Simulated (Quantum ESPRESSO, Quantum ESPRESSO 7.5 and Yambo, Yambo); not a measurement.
# Excitons of CuCl (Nantokite): kernels and approximations

Aim: follow the lowest exciton of CuCl (Nantokite) as the mesh is refined.

Main program and level: Quantum ESPRESSO 7.5 and Yambo 5.3.0; PBE and many-body steps on it, plane waves.

The database entry behind the starting cell differs from later determinations by our own check (0.1 to 0.3 % short, probably kX units), so it need not match the best structure at ambient conditions.

In doubt: a PseudoDojo file used here is known to give poor structures and forces, which bears on pressures, cells, forces and phonons.

## 1. The starting structure

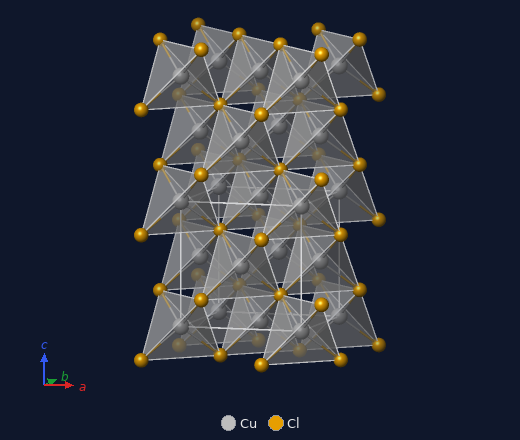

Start, viewed slightly off an axis; copper light grey, chlorine orange. 1×1×2 cells are drawn. This picture shows the conventional cell, with its axes. Some periodic images of atoms are drawn too.

The cell and positions come from the Crystallography Open Database and are kept as given unless a step says otherwise.

## 2. Empty states on the mesh, 4×4×4 mesh, 102 bands

This step: Quantum ESPRESSO 7.5; DFT, PBE, plane waves, norm-conserving pseudopotentials.

The sums over transitions need many empty states on a uniform mesh; this step solves for them.

Contents of pw.in:

```
&control
  calculation = 'nscf'
  prefix = 'x'
  outdir = 'o'
  pseudo_dir = 'pseudo'
/
&system
  ibrav = 0
  nat = 2
  ntyp = 2
  ecutwfc = 84.0
  nbnd = 102
  force_symmorphic = .true.
/
&electrons
  conv_thr = 1e-9
  electron_maxstep = 80
  diago_full_acc = .true.
  diago_thr_init = 5e-6
/
ATOMIC_SPECIES
  Cu 63.546 Cu.upf
  Cl 35.45 Cl.upf
CELL_PARAMETERS angstrom
  -0.0000000000 2.7028500000 2.7028500000
  2.7028500000 -0.0000000000 2.7028500000
  2.7028500000 2.7028500000 -0.0000000000
ATOMIC_POSITIONS crystal
  Cu 0.0000000000 0.0000000000 0.0000000000
  Cl 0.2500000000 0.2500000000 0.2500000000
K_POINTS automatic
  4 4 4 0 0 0
```

Run with:

```sh
OMP_NUM_THREADS=1 mpirun -n 4 pw.x -nk 4 -in pw.in > pw.out
```

Output:

```text
Program PWSCF v.7.5 starts

     This program is part of the open-source Quantum ESPRESSO suite
     for quantum simulation of materials; please cite
         "P. Giannozzi et al., J. Phys.:Condens. Matter 21 395502 (2009);
         "P. Giannozzi et al., J. Phys.:Condens. Matter 29 465901 (2017);
         "P. Giannozzi et al., J. Chem. Phys. 152 154105 (2020);
     in publications or presentations arising from this work. More details at

     Atomic positions and unit cell read from directory:
     o/x.save/

     Message from routine setup:
[...]
k =-0.3536-0.3536 0.3536 (  3444 PWs)   bands (ev):

[...]
80.6857  82.3855  83.5319  83.5319  85.1311  85.1311  86.9399  88.1521
    88.2928  88.2928  91.7610  93.5399  93.5399  94.9099  95.0255  96.4571
    96.8986  96.8986  97.8668  97.8668  99.5979 101.3743

          k = 0.3536 0.0000 0.0000 (  3479 PWs)   bands (ev):

     [... further k-points ...]

     highest occupied, lowest unoccupied level (ev):     7.6222    8.1554

     XML data file, pseudopotentials, collected wavefunctions

=------------------------------------------------------------------------------=
   JOB DONE.
=------------------------------------------------------------------------------=
```

Wall time 6.6 s (4 MPI ranks of Arm Neoverse V1, shared host); peak memory 0.32 GiB.

Numbers from this step:

```yaml
gap: 0.5333 eV
k_of_the_valence_top: 0, 0, 0
k_of_the_conduction_bottom: 0, 0, 0
least_direct_gap: 0.5333 eV
k_points_computed: 8
lowest_point_of_the_top_converged_band_above_the_valence_top: 88.9261 eV
```

On this mesh the gap is 0.533 eV.

The density comes from a self-consistent run that is not shown.

## 3. Conversion and set-up

This step: Yambo 5.3.0; conversion and set-up on PBE, plane waves, norm-conserving pseudopotentials.

The states are converted to the many-body program's format and the q mesh is built.

Run with:

```sh
(cd o/x.save; p2y > p2y.log; mv SAVE ../..); yambo > setup.log
```

Output:

```text
 Yambo, version 5.3.0

 [02] CORE Variables Setup
 =========================

  [02.01] Unit cells
  ==================

  Cell kind             :  FCC
  Atoms in the cell     :  Cu  Cl
  number of Cu atoms    :  1
  number of Cl atoms    :  1

  List of atomic masses
  Mass of Cu    :  63.54600
  Mass of Cl    :  35.45000

  List of atomic coordinates    : [cc]
  Cu1       :  0.000000  0.000000  0.000000  order 1
  Cl1       :  2.553823  2.553823  2.553823  order 2

  Alat factors          :  5.107646  5.107646  5.107646 [a.u.]
  Direct lattice volume :  266.4971 [a.u.]
[...]
==========================================

 IBZ Q-points                                      :   8
 BZ  Q-points                                      :   64

 K/Q-points units:
 rlu = crystal or reduced units; cc = cartesian coordinates; iku = interal k-units

 Q [1]          [rlu]:  0.000000  0.000000  0.000000
 Q [2]          [rlu]: -0.90400E-17 -0.90400E-17  0.25000
 Q [3]          [rlu]:  0.18080E-16  0.18080E-16 -0.50000
[...]
Q [7]          [rlu]:  0.95323E-17 -0.50000     -0.50000
 Q [8]          [rlu]:  0.250000 -0.500000 -0.250000

  [03.01] X indexes
  =================

   [03.01.01] Sigma indexes
   ========================

 [06] Game Over & Game summary
```

## 4. Screening and self-energy, 4×4×4 mesh, 102 bands, screening to 163.3 eV

Now the one-shot GW correction: screening in the RPA, then the self-energy of the levels asked for.

This step: G0W0 on PBE, plane waves, norm-conserving pseudopotentials.

Contents of gw1.in:

```
HF_and_locXC
gw0
dyson
ppa
em1d
rim_cut
RandQpts= 1000000
RandGvec= 1 RL
EXXRLvcs= 84 Ry
VXCRLvcs= 336 Ry
Chimod= "HARTREE"
% BndsRnXp
 1 | 102 |
%
NGsBlkXp= 12 Ry
% LongDrXp
 1 | 1 | 1 |
%
% GbndRnge
 1 | 102 |
%
DysSolver= "n"
ExtendOut
PPAPntXp= 27.21138 eV
% QPkrange
 1 | 1 | 12 | 15 |
%
```

Run with:

```sh
OMP_NUM_THREADS=1 mpirun -n 4 yambo -F gw1.in -J gw1 -C gw1 > gw1.log
```

Output:

```text
 Yambo, version 5.3.0

 [02] CORE Variables Setup
 =========================

  [... cell, symmetries and grids as in the set-up ...]

  [02.05] Energies & Occupations
  ==============================

  [X] === General ===
  [X] Electronic Temperature                        :  0.000000  0.000000 [eV K]
  [X] Bosonic    Temperature                        :  0.000000  0.000000 [eV K]
  [X] Finite Temperature mode                       : no
  [X] El. density                                   :  0.65838E+24 [cm-3]
[...]
Sx RL components                                 :   3527

   QP @ state[ 1 ] K range                          :  1  1
   QP @ state[ 1 ] b range                          :  12  15
   GF energies kind                                 : Perdew, Burke & Ernzerhof(X)+Perdew, Burke & Ernzerhof(C)
   GF WF`s kind                                     : Perdew, Burke & Ernzerhof(X)+Perdew, Burke & Ernzerhof(C)
   Xs energies kind                                 : Perdew, Burke & Ernzerhof(X)+Perdew, Burke & Ernzerhof(C)
   Xs WF`s kind                                     : Perdew, Burke & Ernzerhof(X)+Perdew, Burke & Ernzerhof(C)

 [11] Game Over & Game summary
```

Numbers from this step:

```
G0W0 gap on the points computed              : 1.174 eV
starting gap on the mesh                     : 0.5333 eV
k of the valence top                         : 0, 0, 0
k of the conduction bottom                   : 0, 0, 0
least direct G0W0 gap on the computed points : 1.174 eV
```

The gap on the mesh goes from 0.53 eV to 1.17 eV, a correction of +0.64 eV.

The gap opens by 0.641 eV; the next steps shift the empty bands rigidly by 0.641 eV.

## 5. Empty states on the mesh, 4×4×4 mesh, 22 bands

This step: Quantum ESPRESSO 7.5; DFT, PBE, plane waves, norm-conserving pseudopotentials.

Changes to pw.in since step 2:

```diff
@@ -11,3 +11,3 @@
   ecutwfc = 84.0
-  nbnd = 102
+  nbnd = 22
   force_symmorphic = .true.
```

Run with:

```sh
OMP_NUM_THREADS=1 mpirun -n 4 pw.x -nk 4 -in pw.in > pw.out
```

Output:

```text
[banner, memory and clock lines left out]
Program PWSCF v.7.5 starts

     Atomic positions and unit cell read from directory:
     o/x.save/

     Message from routine setup:
     using ibrav=0 with symmetry is DISCOURAGED, use correct ibrav instead

     G-vector sticks info

     bravais-lattice index     =            0
     lattice parameter (alat)  =       7.2233  a.u.
     unit-cell volume          =     266.4971 (a.u.)^3
     number of atoms/cell      =            2
     number of atomic types    =            2
     number of electrons       =        26.00
[...]
-103.4665 -60.9047 -60.9046 -60.9046  -9.2244   1.7264   2.6742   2.6742
     6.1186   6.1186   6.7823   7.3657   7.3657   9.8154  13.6261  14.7666
    14.7666  18.3634  18.3634  19.9395  23.8957  25.4791

          k =-0.3536-0.3536 0.3536 (  3444 PWs)   bands (ev):

  -103.4665 -60.9049 -60.9046 -60.9046  -8.9897   0.9608   2.6788   2.6788
     6.1994   6.1994   6.2552   7.0566   7.0566  10.4993  14.4252  14.6984
    14.6984  19.5762  20.2665  20.2665  21.9095  23.0354

          k = 0.3536 0.0000 0.0000 (  3479 PWs)   bands (ev):

     [... further k-points ...]

     highest occupied, lowest unoccupied level (ev):     7.6222    8.1554

     XML data file, pseudopotentials, collected wavefunctions
```

It took 1.9 s on 4 MPI ranks; peak memory 0.05 GiB; 7.1 s of CPU time.

Numbers from this step:

```
gap                                                           : 0.5333 eV
k of the valence top                                          : 0, 0, 0
k of the conduction bottom                                    : 0, 0, 0
least direct gap                                              : 0.5333 eV
k points computed                                             : 8
lowest point of the top converged band, above the valence top : 14.58 eV
```

On this mesh the gap is 0.533 eV.

## 6. Conversion and set-up

This step: Yambo 5.3.0; conversion and set-up on PBE, plane waves, norm-conserving pseudopotentials.

Run with:

```sh
(cd o/x.save; p2y > p2y.log; mv SAVE ../..); yambo > setup.log
```

Output:

```text
 Yambo, version 5.3.0

 [02] CORE Variables Setup
 =========================

  [02.01] Unit cells
  ==================

  Cell kind             :  FCC
  Atoms in the cell     :  Cu  Cl
  number of Cu atoms    :  1
  number of Cl atoms    :  1

  List of atomic masses
  Mass of Cu    :  63.54600
  Mass of Cl    :  35.45000

  List of atomic coordinates    : [cc]
  Cu1       :  0.000000  0.000000  0.000000  order 1
  Cl1       :  2.553823  2.553823  2.553823  order 2

  Alat factors          :  5.107646  5.107646  5.107646 [a.u.]
  Direct lattice volume :  266.4971 [a.u.]
[...]
==========================================

 IBZ Q-points                                      :   8
 BZ  Q-points                                      :   64

 K/Q-points units:
 rlu = crystal or reduced units; cc = cartesian coordinates; iku = interal k-units

 Q [1]          [rlu]:  0.000000  0.000000  0.000000
 Q [2]          [rlu]: -0.90400E-17 -0.90400E-17  0.25000
 Q [3]          [rlu]:  0.18080E-16  0.18080E-16 -0.50000
[...]
Q [7]          [rlu]:  0.95323E-17 -0.50000     -0.50000
 Q [8]          [rlu]:  0.250000 -0.500000 -0.250000

  [03.01] X indexes
  =================

   [03.01.01] Sigma indexes
   ========================

 [06] Game Over & Game summary
```

(Continued in part 2 of 4.)

[Paths, hosts, dates, memory and timing lines, banners, echoed tables and standing remarks are left out of the program output.]

[Logs are printed without paths, hosts, clocks, repeated set-up lines and the standing remarks that a program may print on its own settings, such as how far it seeks lower states.]

[Runs of the session that timed out or met a known fault of the program may be left out.]

[Hosts, paths, dates, database ids (printed as entryN), source tags and the programs' standing remarks are cut or masked in the printed files.]
